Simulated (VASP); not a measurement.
# SnSe: structure and properties in VASP, part 2 of 3

Aim: relax SnSe with PBE, compute its properties on that cell and hold them against experiment. The start is a cell from a database of measured crystal structures.

VASP 6.6.1, plane waves and PAW; the level of theory is named at each step.

So far, gap on the k-mesh (eV): step 2 (relaxing cell and atoms (PBE)) 0.618; step 3 (second relaxation) 0.622.

The database entry behind the starting cell differs from later determinations by our own check (an axis about 0.9 % long against later determinations), so it need not match the best structure at ambient conditions.

## 6. Total and projected DOS (PBE)

A density of states needs more k-points than a total energy; ISMEAR = -5 takes tetrahedra, and LORBIT projects the states on the PAW spheres. The mesh is finer than in the run before.

INCAR

```
SYSTEM = SnSe
PREC = Accurate
ENCUT = 400
EDIFF = 1E-06
NELM = 100
ISMEAR = -5
SIGMA = 0.05
LREAL = .FALSE.
ALGO = Normal
GGA = PE
NBANDS = 61
LORBIT = 11
LWAVE = .FALSE.
LCHARG = .FALSE.
KPAR = 4
NEDOS = 2001
```

POSCAR

```
SnSe
1.0
   11.7833702455      0.0000000000      0.0000000000
    0.0000000000      4.2098228074      0.0000000000
    0.0000000000      0.0000000000      4.5574418233
Sn Se
4 4
Direct
    0.1211042411      0.2500000000      0.1143565920
    0.3788957589      0.7500000000      0.6143565920
    0.6211042411      0.2500000000      0.3856434080
    0.8788957589      0.7500000000      0.8856434080
    0.3549099426      0.2500000000      0.0231832768
    0.1450900574      0.7500000000      0.5231832768
    0.8549099426      0.2500000000      0.4768167232
    0.6450900574      0.7500000000      0.9768167232
```

KPOINTS

```
Automatic mesh
0
Gamma
4 9 9
0 0 0
```

The projector-augmented-wave data sets are Sn_d and Se (PBE family, release 64).

Started as:

```console
mpirun -np 4 vasp_std
```

Run time: 5.3 min. Hardware: 4 MPI ranks of AMD EPYC 7R43, shared host; peak memory 2.3 GiB.

This step gave:

```
irreducible k-points           : 75
free energy (TOTEN)            : -32.88 eV
Fermi energy                   : 4.819 eV
pressure                       : -0.03299 GPa
gap on the k-mesh              : 0.6223 eV
least direct gap on the k-mesh : 0.8530 eV
```

The density of states has structure finer than the step of the table below, so its rows give means over 1 eV, whole bins alone (the curve runs from -12.0 to 2.42 eV). Peaks (eV: height): total -6.4: 8.23, -2.4: 7.53, -1.7: 9.22, -0.6: 7.81; Se p -6.4: 0.841, -1.7: 3.84, -1.2: 2.49, -0.5: 3.03; Sn p -3.1: 0.883, -1.8: 0.862, -1.2: 0.738, 1.8: 1.67; Sn s -6.8: 2.74, -6.4: 4.03, -0.6: 1.08; Se s -6.4: 0.387, -2.3: 0.0477, 1.7: 0.210.

States under -12.0 eV and over 2.4 eV are left out. Density of states against energy, zero at the valence-band top; means over each step; values in states/eV/cell:

| energy (eV) | total | Se p | Sn p | Sn s | Se s | Sn d | Se d |
| --- | --- | --- | --- | --- | --- | --- | --- |
| -9 | 0 | 0 | 0 | 0 | 0 | 0 | 0 |
| -8 | 0.274 | 0.0229 | 0.00115 | 0.131 | 0.00617 | 4.2e-4 | 4.9e-4 |
| -7 | 4.91 | 0.453 | 0.0442 | 2.44 | 0.146 | 0.00847 | 0.0153 |
| -6 | 2.60 | 0.253 | 0.0340 | 1.24 | 0.203 | 0.00561 | 0.00576 |
| -5 | 0.316 | 0.0375 | 0.0136 | 0.118 | 0.0363 | 4.4e-4 | 1.1e-4 |
| -4 | 3.62 | 1.03 | 0.504 | 0.0819 | 0.0186 | 0.0234 | 0.00655 |
| -3 | 6.05 | 2.03 | 0.781 | 0.126 | 0.0351 | 0.0613 | 0.0157 |
| -2 | 7.19 | 2.84 | 0.744 | 0.223 | 0.0336 | 0.102 | 0.0210 |
| -1 | 6.19 | 2.22 | 0.619 | 0.719 | 0.0377 | 0.0679 | 0.0181 |
| 0 | 0.955 | 0.377 | 0.0660 | 0.137 | 0.00519 | 0.00962 | 0.00236 |
| 1 | 1.61 | 0.160 | 0.449 | 0.0884 | 0.0726 | 0.0173 | 0.0275 |

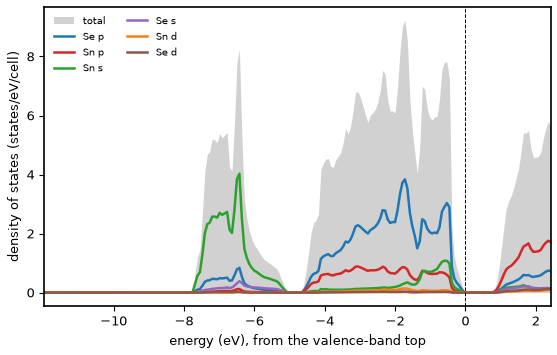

Density of states, plotted against energy.

The gap on this mesh is 0.62 eV. In the top eV of the valence band the largest shares in the PAW spheres are Se p 37 %, Sn s 14 % and Sn p 9 %; in the lowest eV of the conduction band, Sn p 28 %, Se p 10 % and Sn s 5 %. The rest lies in smaller channels or between the spheres.

## 7. Vibrations at Γ (PBE)

Zone-centre modes test whether the atoms sit at a minimum within this cell. IBRION = 8 takes the force constants from linear response, which needs tightly converged orbitals.

INCAR

```
SYSTEM = SnSe
PREC = Accurate
ENCUT = 400
EDIFF = 1E-08
NELM = 100
ISMEAR = 0
SIGMA = 0.05
LREAL = .FALSE.
ALGO = Normal
GGA = PE
NBANDS = 49
LORBIT = 11
LWAVE = .FALSE.
LCHARG = .FALSE.
KPAR = 4
IBRION = 8
ISIF = 2
```

POSCAR is that of step 6.

KPOINTS

```
Automatic mesh
0
Gamma
3 6 6
0 0 0
```

Started as:

```console
mpirun -np 4 vasp_std
```

Run time: 32 min. Hardware: 4 MPI ranks; peak memory 3.7 GiB; 2 h of CPU time.

Energies printed during the response cycles are not total energies of the cell.

Numbers from this step:

* bands: 49
* irreducible k-points: 32
* pressure of the cell: -0.01785 GPa
* largest force of the cell: 0.007066 eV/Å
* Fermi energy: 5.097 eV
* least direct gap on the k-mesh: 0.8527 eV

Transverse limit, no LO-TO splitting. The modes at Γ (shares of kinetic energy by element, %):

| mode | frequency (cm⁻¹) | symmetry | Sn % | Se % |
| --- | --- | --- | --- | --- |
| 1 | -0.4 | acoustic | 60 | 40 |
| 2 | -0.3 | acoustic | 60 | 40 |
| 3 | -0.3 | acoustic | 60 | 40 |
| 4 | 27.9 | Bg | 61 | 39 |
| 5 | 29.5 | Ag | 66 | 34 |
| 6 | 47.3 | Bg | 64 | 36 |
| 7 | 49.1 | Au | 82 | 18 |
| 8 | 52.7 | Bg | 82 | 18 |
| 9 | 56.7 | Bu | 73 | 27 |
| 10 | 59.9 | Ag | 64 | 36 |
| 11 | 67.8 | Bg | 72 | 28 |
| 12 | 69.3 | Bu | 63 | 37 |
| 13 | 99.9 | Bu | 40 | 60 |
| 14 | 107.8 | Bg | 39 | 61 |
| 15 | 119.6 | Au | 18 | 82 |
| 16 | 125.6 | Bg | 18 | 82 |
| 17 | 126.3 | Bu | 41 | 59 |
| 18 | 131.9 | Ag | 34 | 66 |
| 19 | 132.0 | Bu | 36 | 64 |
| 20 | 140.0 | Ag | 36 | 64 |
| 21 | 141.4 | Bu | 30 | 70 |
| 22 | 143.1 | Bu | 36 | 64 |
| 23 | 143.2 | Bg | 27 | 73 |
| 24 | 180.3 | Bg | 37 | 63 |

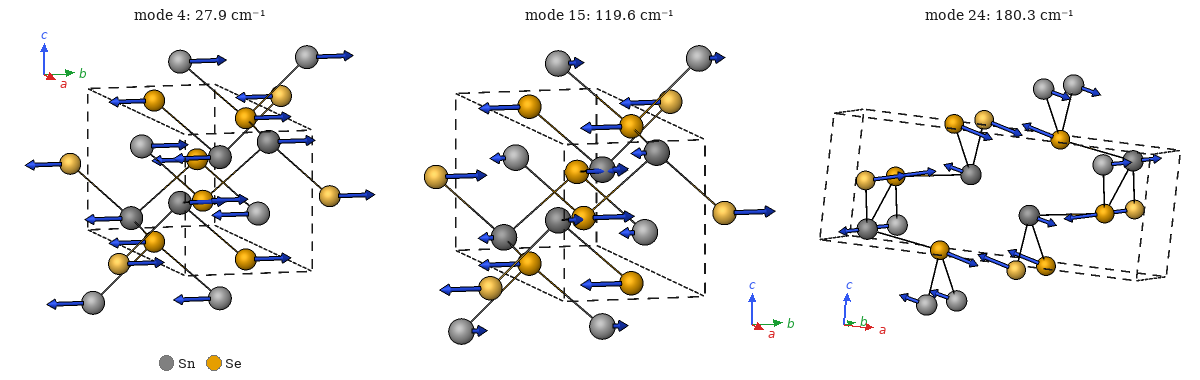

Displacement patterns of modes 4, 15 and 24 at Γ; arrows are exaggerated. Some periodic images of atoms are drawn too.

The three acoustic modes lie within 0.4 cm⁻¹ of zero, and all others are real. By the characters of their eigenvectors the optical modes sort into (cm⁻¹) Raman active: Bg 28, Ag 29, Bg 47, Bg 53, Ag 60, Bg 68, Bg 108, Bg 126, Ag 132, Ag 140 and more; infrared active: Bu 57, Bu 69, Bu 100, Bu 126, Bu 132, Bu 141, Bu 143; silent: Au 49, Au 120. B labels carry no number here, since it depends on the setting of the axes. With a centre of inversion no mode is active in both.

## 8. Volume scan with PBE, volume scale 0.94

An equation of state needs energies on both sides of the minimum, all on one mesh and cutoff.

INCAR: that of step 7 with these lines changed.

```diff
@@ -3,3 +3,3 @@
 ENCUT = 400
-EDIFF = 1E-08
+EDIFF = 1E-06
 NELM = 100
@@ -15,3 +15,2 @@
 KPAR = 4
-IBRION = 8
 ISIF = 2
```

POSCAR: that of step 7 with these lines changed.

```diff
@@ -2,5 +2,5 @@
 1.0
-   11.7833702455      0.0000000000      0.0000000000
-    0.0000000000      4.2098228074      0.0000000000
-    0.0000000000      0.0000000000      4.5574418233
+   11.5428258063      0.0000000000      0.0000000000
+    0.0000000000      4.1238839423      0.0000000000
+    0.0000000000      0.0000000000      4.4644067014
 Sn Se
```

KPOINTS is that of step 7.

Started as:

```console
mpirun -np 4 vasp_std
```

Elapsed: 72 s, on 4 MPI ranks; peak memory 1.2 GiB; 4.7 min of CPU time.

The scan keeps the cell's shape and the fractional positions fixed.

This step gave:

```yaml
free_energy_toten: -32.75 eV
fermi_energy: 5.777 eV
pressure: 3.282 GPa
gap_on_the_k_mesh: 0.5693 eV
least_direct_gap_on_the_k_mesh: 0.7760 eV
```

Force by atom:

| atom | x (eV/Å) | y (eV/Å) | z (eV/Å) | size |
| --- | --- | --- | --- | --- |
| Sn1 | -0.318 | 0.000 | -0.222 | 0.388 |
| Sn2 | 0.318 | 0.000 | -0.222 | 0.388 |
| Sn3 | -0.318 | 0.000 | 0.222 | 0.388 |
| Sn4 | 0.318 | 0.000 | 0.222 | 0.388 |
| Se5 | 0.199 | 0.000 | 0.191 | 0.276 |
| Se6 | -0.199 | 0.000 | 0.191 | 0.276 |
| Se7 | 0.199 | 0.000 | -0.191 | 0.276 |
| Se8 | -0.199 | 0.000 | -0.191 | 0.276 |

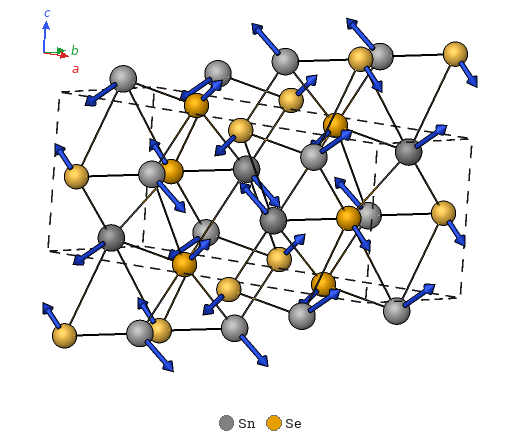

Force as arrows, the longest 0.388 eV/Å. Some periodic images of atoms are drawn too.

The pressure here is 3.28 GPa.

## 9. Volume scan with PBE, volume scale 0.96

INCAR is that of step 8.

POSCAR: that of step 8 with these lines changed.

```diff
@@ -2,5 +2,5 @@
 1.0
-   11.5428258063      0.0000000000      0.0000000000
-    0.0000000000      4.1238839423      0.0000000000
-    0.0000000000      0.0000000000      4.4644067014
+   11.6241159903      0.0000000000      0.0000000000
+    0.0000000000      4.1529263354      0.0000000000
+    0.0000000000      0.0000000000      4.4958472211
 Sn Se
```

KPOINTS is that of step 8.

Started as:

```console
mpirun -np 4 vasp_std
```

Elapsed: 69 s, on 4 MPI ranks; peak memory 1.3 GiB; 4.5 min of CPU time.

This step gave:

```yaml
free_energy_toten: -32.83 eV
fermi_energy: 5.579 eV
pressure: 2.057 GPa
gap_on_the_k_mesh: 0.5847 eV
least_direct_gap_on_the_k_mesh: 0.7988 eV
```

Force by atom:

| atom | x (eV/Å) | y (eV/Å) | z (eV/Å) | size |
| --- | --- | --- | --- | --- |
| Sn1 | -0.202 | 0.000 | -0.141 | 0.247 |
| Sn2 | 0.202 | 0.000 | -0.141 | 0.247 |
| Sn3 | -0.202 | 0.000 | 0.141 | 0.247 |
| Sn4 | 0.202 | 0.000 | 0.141 | 0.247 |
| Se5 | 0.128 | 0.000 | 0.122 | 0.177 |
| Se6 | -0.128 | 0.000 | 0.122 | 0.177 |
| Se7 | 0.128 | 0.000 | -0.122 | 0.177 |
| Se8 | -0.128 | 0.000 | -0.122 | 0.177 |

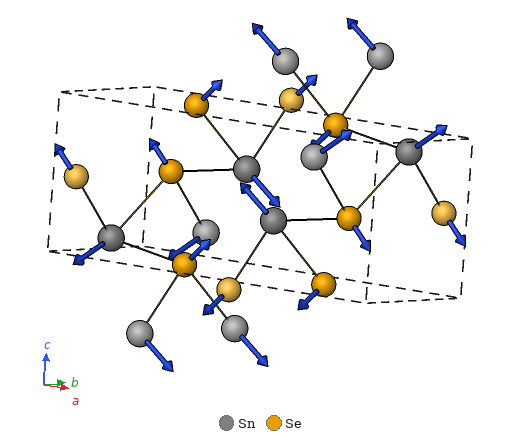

Force as arrows, the longest 0.247 eV/Å. Some periodic images of atoms are drawn too.

The pressure falls from 3.28 to 2.06 GPa.

## 10. Volume scan with PBE, volume scale 0.98

INCAR is that of step 9.

POSCAR: that of step 9 with these lines changed.

```diff
@@ -2,5 +2,5 @@
 1.0
-   11.6241159903      0.0000000000      0.0000000000
-    0.0000000000      4.1529263354      0.0000000000
-    0.0000000000      0.0000000000      4.4958472211
+   11.7042848408      0.0000000000      0.0000000000
+    0.0000000000      4.1815681117      0.0000000000
+    0.0000000000      0.0000000000      4.5268540438
 Sn Se
```

KPOINTS is that of step 9.

Started as:

```console
mpirun -np 4 vasp_std
```

Elapsed: 83 s, on 4 MPI ranks; peak memory 1.3 GiB.

The pressure falls from 2.06 to 0.96 GPa.

The run ends at a pressure of 0.96 GPa, with forces up to 0.12 eV/Å.

## 11. Volume scan with PBE, volume scale 1

INCAR is that of step 10.

POSCAR: that of step 10 with these lines changed.

```diff
@@ -2,5 +2,5 @@
 1.0
-   11.7042848408      0.0000000000      0.0000000000
-    0.0000000000      4.1815681117      0.0000000000
-    0.0000000000      0.0000000000      4.5268540438
+   11.7833702455      0.0000000000      0.0000000000
+    0.0000000000      4.2098228074      0.0000000000
+    0.0000000000      0.0000000000      4.5574418233
 Sn Se
```

KPOINTS is that of step 10.

Started as:

```console
mpirun -np 4 vasp_std
```

Run time: 67 s. Hardware: 4 MPI ranks; peak memory 1.3 GiB; 4.4 min of CPU time.

The pressure falls from 0.96 to -0.03 GPa.

The run ends at a pressure of -0.03 GPa, with forces up to 0.0068 eV/Å.

## 12. Volume scan with PBE, volume scale 1.02

INCAR is that of step 11.

POSCAR: that of step 11 with these lines changed.

```diff
@@ -2,5 +2,5 @@
 1.0
-   11.7833702455      0.0000000000      0.0000000000
-    0.0000000000      4.2098228074      0.0000000000
-    0.0000000000      0.0000000000      4.5574418233
+   11.8614080843      0.0000000000      0.0000000000
+    0.0000000000      4.2377032412      0.0000000000
+    0.0000000000      0.0000000000      4.5876244368
 Sn Se
```

KPOINTS is that of step 11.

Started as:

```console
mpirun -np 4 vasp_std
```

It took 72 s on 4 MPI ranks; peak memory 1.3 GiB; 4.7 min of CPU time.

The pressure falls from -0.03 to -0.90 GPa.

The run ends at a pressure of -0.90 GPa, with forces up to 0.12 eV/Å.

## 13. Volume scan with PBE, volume scale 1.04

INCAR is that of step 12.

POSCAR: that of step 12 with these lines changed.

```diff
@@ -2,5 +2,5 @@
 1.0
-   11.8614080843      0.0000000000      0.0000000000
-    0.0000000000      4.2377032412      0.0000000000
-    0.0000000000      0.0000000000      4.5876244368
+   11.9384323729      0.0000000000      0.0000000000
+    0.0000000000      4.2652215657      0.0000000000
+    0.0000000000      0.0000000000      4.6174150406
 Sn Se
```

KPOINTS is that of step 12.

Started as:

```console
mpirun -np 4 vasp_std
```

Wall time 71 s (4 MPI ranks); peak memory 1.3 GiB; 4.7 min of CPU time.

The pressure falls from -0.90 to -1.70 GPa.

The run ends at a pressure of -1.70 GPa, with forces up to 0.23 eV/Å.

## 14. Volume scan with PBE, volume scale 1.06

A prediction first. A parabola through the 6 pressures of evenly scaled cells so far, P = -0.03 -46.8 t +108 t² GPa with t = ln(V/V₁) and V₁ the volume at scale 1, gives -2.39 GPa at t = +0.0583.

INCAR is that of step 13.

POSCAR: that of step 13 with these lines changed.

```diff
@@ -2,5 +2,5 @@
 1.0
-   11.9384323729      0.0000000000      0.0000000000
-    0.0000000000      4.2652215657      0.0000000000
-    0.0000000000      0.0000000000      4.6174150406
+   12.0144753937      0.0000000000      0.0000000000
+    0.0000000000      4.2923893146      0.0000000000
+    0.0000000000      0.0000000000      4.6468261205
 Sn Se
```

KPOINTS is that of step 13.

Started as:

```console
mpirun -np 4 vasp_std
```

It took 73 s on 4 MPI ranks; peak memory 1.3 GiB; 4.8 min of CPU time.

The pressure falls from -1.70 to -2.41 GPa. The parabola predicted -2.39 GPa, +0.03 GPa off.

## 15. Comparing the runs

Times are for 4 MPI ranks of AMD EPYC 7R43, shared host. Results by setting:

| no. | volume scale | energy above the lowest point (meV/atom) | pressure (GPa) | gap on the k-mesh (eV) | time | memory (GiB) |
| --- | --- | --- | --- | --- | --- | --- |
| 1 | 0.94 | 17.01 | 3.282 | 0.5693 | 72 s | 1.2 |
| 2 | 0.96 | 7.39 | 2.057 | 0.5847 | 69 s | 1.3 |
| 3 | 0.98 | 1.85 | 0.9581 | 0.6027 | 83 s | 1.3 |
| 4 | 1 | 0 | -0.02888 | 0.6222 | 67 s | 1.3 |
| 5 | 1.02 | 1.45 | -0.9041 | 0.6428 | 72 s | 1.3 |
| 6 | 1.04 | 5.88 | -1.700 | 0.6638 | 71 s | 1.3 |
| 7 | 1.06 | 12.97 | -2.414 | 0.6848 | 73 s | 1.3 |

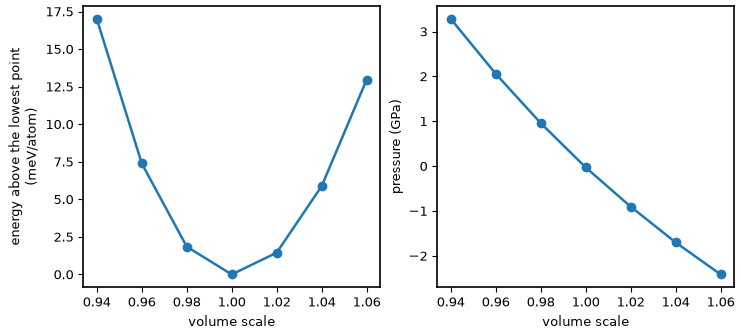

The series as plots.

## 16. Fit for PBE

This step: Birch-Murnaghan fit, PBE; plane waves and PAW (VASP 6.6.1).

No new run; the numbers come from the runs before.

This step gave:

```
pressure derivative of the bulk modulus : 4.343
r.m.s. error of the fit                 : 9.63e-7 eV/atom
minimum inside the sampled range        : yes
bulk modulus                            : 46.62 GPa
equilibrium volume of the fit           : 28.28 Å³/atom
```

Table of energy above the fitted minimum by volume:

| volume (Å³/atom) | energy above the fitted minimum (eV/atom) |
| --- | --- |
| 26.56 | 0.0170 |
| 27.13 | 0.00739 |
| 27.69 | 0.00185 |
| 28.26 | 2.4e-6 |
| 28.82 | 0.00146 |
| 29.39 | 0.00588 |
| 29.96 | 0.0130 |

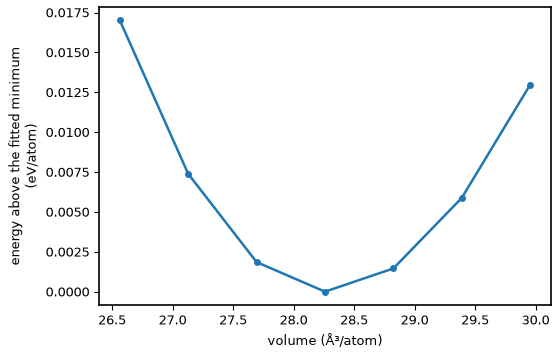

Energy above the fitted minimum, plotted against volume.

The fitted volume lies +0.09 % from the relaxed one. The atoms bear forces along the scan, since they were held; freeing them would lower the modulus.

## 17. Optical spectrum (PBE)

This step: PBE; plane waves and PAW (Sn_d, Se) (VASP 6.6.1).

LOPTICS sums transitions from filled to empty bands. The mesh is finer than in the run before. NBANDS is raised for it.

INCAR: that of step 14 with these lines changed.

```diff
@@ -10,3 +10,3 @@
 GGA = PE
-NBANDS = 49
+NBANDS = 104
 LORBIT = 11
@@ -15,2 +15,4 @@
 KPAR = 4
-ISIF = 2
+LOPTICS = .TRUE.
+NEDOS = 1500
+CSHIFT = 0.1
```

POSCAR: that of step 14 with these lines changed.

```diff
@@ -2,5 +2,5 @@
 1.0
-   12.0144753937      0.0000000000      0.0000000000
-    0.0000000000      4.2923893146      0.0000000000
-    0.0000000000      0.0000000000      4.6468261205
+   11.7833702455      0.0000000000      0.0000000000
+    0.0000000000      4.2098228074      0.0000000000
+    0.0000000000      0.0000000000      4.5574418233
 Sn Se
```

KPOINTS

```
Automatic mesh
0
Gamma
4 9 9
0 0 0
```

Started as:

```console
mpirun -np 4 vasp_std
```

Run time: 5.5 min. Hardware: 4 MPI ranks; peak memory 6.5 GiB; 22 min of CPU time.

These are independent-particle spectra without excitons or local fields, and fine structure depends on the mesh and on CSHIFT.

Numbers from this step:

* SCF cycles: 13
* bands: 104
* irreducible k-points: 75
* free energy (TOTEN): -32.88 eV
* Fermi energy: 5.018 eV
* pressure: -0.02682 GPa
* gap on the k-mesh: 0.6222 eV
* least direct gap on the k-mesh: 0.8530 eV

The imaginary dielectric function has structure finer than the step of the table below, so its rows give means over 2 eV, whole bins alone (the curve runs from 0 to 25.0 eV). Peaks (eV: height): xx 1.8: 23.4, 2.9: 21.1; yy 2.2: 35.8; zz 2.3: 25.2.

Imaginary dielectric function against photon energy; means over each step:

| photon energy (eV) | xx | yy | zz |
| --- | --- | --- | --- |
| 2 | 14.9 | 19.3 | 17.0 |
| 4 | 14.4 | 12.7 | 13.3 |
| 6 | 5.14 | 4.66 | 4.32 |
| 8 | 2.95 | 2.89 | 2.93 |
| 10 | 1.76 | 1.54 | 1.88 |
| 12 | 0.751 | 0.777 | 0.821 |
| 14 | 0.491 | 0.470 | 0.501 |
| 16 | 0.342 | 0.349 | 0.362 |
| 18 | 0.213 | 0.228 | 0.219 |
| 20 | 0.148 | 0.140 | 0.141 |
| 22 | 0.139 | 0.137 | 0.138 |

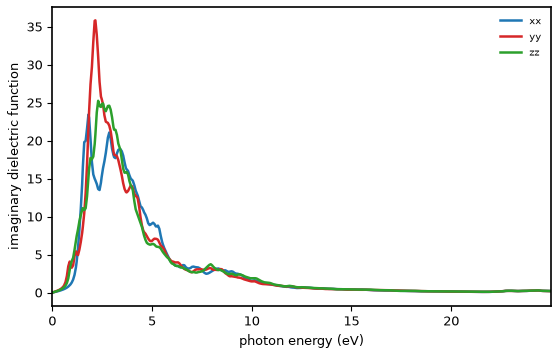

Imaginary dielectric function against photon energy.

The real dielectric function by photon energy:

| photon energy (eV) | xx | yy | zz |
| --- | --- | --- | --- |
| 0 | 17.8 | 20.2 | 18.9 |
| 1 | 22.2 | 23.1 | 23.0 |
| 2 | 9.76 | 25.7 | 20.5 |
| 3 | 5.08 | -1.30 | 1.45 |
| 4 | -2.15 | -3.46 | -5.63 |
| 5 | -3.50 | -3.55 | -3.60 |
| 6 | -3.99 | -3.43 | -3.19 |
| 7 | -1.83 | -1.84 | -1.63 |
| 8 | -1.10 | -1.67 | -1.41 |
| 9 | -1.67 | -1.79 | -1.42 |
| 10 | -1.64 | -1.50 | -1.41 |
| 11 | -1.28 | -1.13 | -1.34 |
| 12 | -0.872 | -0.805 | -0.860 |
| 13 | -0.555 | -0.525 | -0.553 |
| 14 | -0.316 | -0.292 | -0.347 |
| 15 | -0.148 | -0.104 | -0.129 |
| 16 | -0.0582 | -0.00119 | -0.0397 |
| 17 | 0.0717 | 0.0829 | 0.0519 |
| 18 | 0.184 | 0.189 | 0.200 |
| 19 | 0.289 | 0.282 | 0.282 |
| 20 | 0.368 | 0.370 | 0.368 |
| 21 | 0.448 | 0.458 | 0.458 |
| 22 | 0.583 | 0.588 | 0.590 |
| 23 | 0.592 | 0.603 | 0.602 |
| 24 | 0.609 | 0.604 | 0.614 |

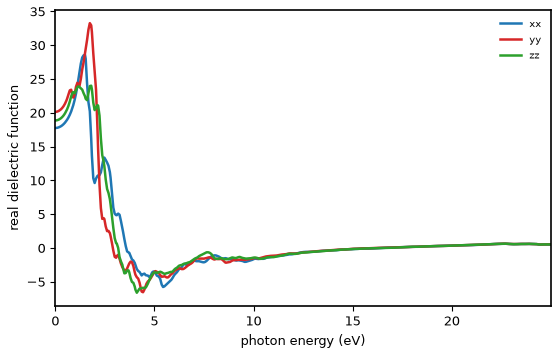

Real dielectric function, plotted against photon energy.

The mean of ε2 over directions passes 5 % of its top at 0.73 eV, against a least direct gap of 0.85 eV on this mesh; what lies under the gap is the tail of the broadening by CSHIFT. The indirect gap (0.62 eV in the band run) doesn't show, since phonons are left out.

## 18. Core-level energies (PBE)

Core levels shift with the potential at each site, so they tell like atoms on unlike sites apart.

INCAR: that of step 17 with these lines changed.

```diff
@@ -10,3 +10,3 @@
 GGA = PE
-NBANDS = 104
+NBANDS = 49
 LORBIT = 11
@@ -15,4 +15,2 @@
 KPAR = 4
-LOPTICS = .TRUE.
-NEDOS = 1500
-CSHIFT = 0.1
+ICORELEVEL = 1
```

POSCAR is that of step 17.

KPOINTS

```
Automatic mesh
0
Gamma
3 6 6
0 0 0
```

Started as:

```console
mpirun -np 4 vasp_std
```

Elapsed: 64 s, on 4 MPI ranks; peak memory 1.3 GiB.

These are scalar-relativistic Kohn-Sham levels of the ground state, with no core hole, so they are not binding energies.

This step gave:

* bands: 49
* irreducible k-points: 32
* free energy (TOTEN): -32.89 eV
* Fermi energy: 5.116 eV
* pressure: -0.02888 GPa
* least direct gap on the k-mesh: 0.8526 eV

Kohn-Sham core levels. Core levels, by row, the first 40 of 56 rows:

| atom | shell | level below the valence-band top (eV) |
| --- | --- | --- |
| Sn1 | 1s | 29003 |
| Sn1 | 2s | 4374 |
| Sn1 | 2p | 3926 |
| Sn1 | 3s | 840.4 |
| Sn1 | 3p | 693.9 |
| Sn1 | 3d | 468.6 |
| Sn1 | 4s | 129.3 |
| Sn1 | 4p | 85.06 |
| Sn2 | 1s | 29003 |
| Sn2 | 2s | 4374 |
| Sn2 | 2p | 3926 |
| Sn2 | 3s | 840.4 |
| Sn2 | 3p | 693.9 |
| Sn2 | 3d | 468.6 |
| Sn2 | 4s | 129.3 |
| Sn2 | 4p | 85.06 |
| Sn3 | 1s | 29003 |
| Sn3 | 2s | 4374 |
| Sn3 | 2p | 3926 |
| Sn3 | 3s | 840.4 |
| Sn3 | 3p | 693.9 |
| Sn3 | 3d | 468.6 |
| Sn3 | 4s | 129.3 |
| Sn3 | 4p | 85.06 |
| Sn4 | 1s | 29003 |
| Sn4 | 2s | 4374 |
| Sn4 | 2p | 3926 |
| Sn4 | 3s | 840.4 |
| Sn4 | 3p | 693.9 |
| Sn4 | 3d | 468.6 |
| Sn4 | 4s | 129.3 |
| Sn4 | 4p | 85.06 |
| Se5 | 1s | 12497 |
| Se5 | 2s | 1601 |
| Se5 | 2p | 1407 |
| Se5 | 3s | 207.5 |
| Se5 | 3p | 147 |
| Se5 | 3d | 47.17 |
| Se6 | 1s | 12497 |
| Se6 | 2s | 1601 |

Atoms of one element give levels within 0.1 eV of each other.

[end of part 2 of 3]

[Lines on the potential files, build, host, timing and source positions are cut from VASP's logs without a mark.]

[Logs are printed without paths, hosts, clocks, repeated set-up lines and the standing remarks that a program may print on its own settings, such as how far it seeks lower states.]

[Hosts, paths, dates, database ids (printed as entryN), source tags and the programs' standing remarks are cut or masked in the printed files.]

[A measured line is paired with the nearest computed mode of its activity, which favours agreement.]

[In band tables of VASP the shares of atoms and orbitals are scaled to a sum of 1 inside the atoms' spheres.]
